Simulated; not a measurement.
# X-ray emission from the valence band of 1H-MoS₂ monolayer

1H-MoS₂ monolayer, a = 3.169 Å in the plane. Computed with PBEsol (a plane-wave cutoff of 420 eV and 12 × 12 × 1 k-points). Each emission line was made from the density of states around the emitting atom, broadened by 0.2 eV (Gaussian, full width), by the core hole's lifetime and by 0.03 eV more for each eV of depth, for the lifetime of the hole that is left in the band, without transition matrix elements; energies count from the valence-band top, not from the core level.

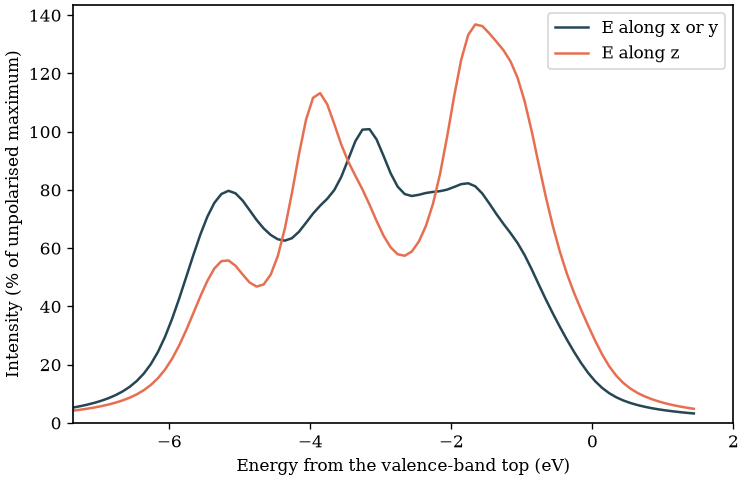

Peaks of over 60 % of a curve's maximum lie at −5.2, −3.2 and −1.8 eV with E along x or y; −3.9 and −1.7 eV with E along z. The S K-beta line shows p states of S, and light polarised along an axis picks the p orbitals that point along it. The difference between the curves is the anisotropy of these orbitals in the crystal.

The run (SCF, states at listed k-points and DOS, PBEsol, MoS2, 3 atoms, k-mesh 12×12×1, cutoff 420 eV) took 6.2 s on 4 threads of Arm Neoverse V1, shared host.
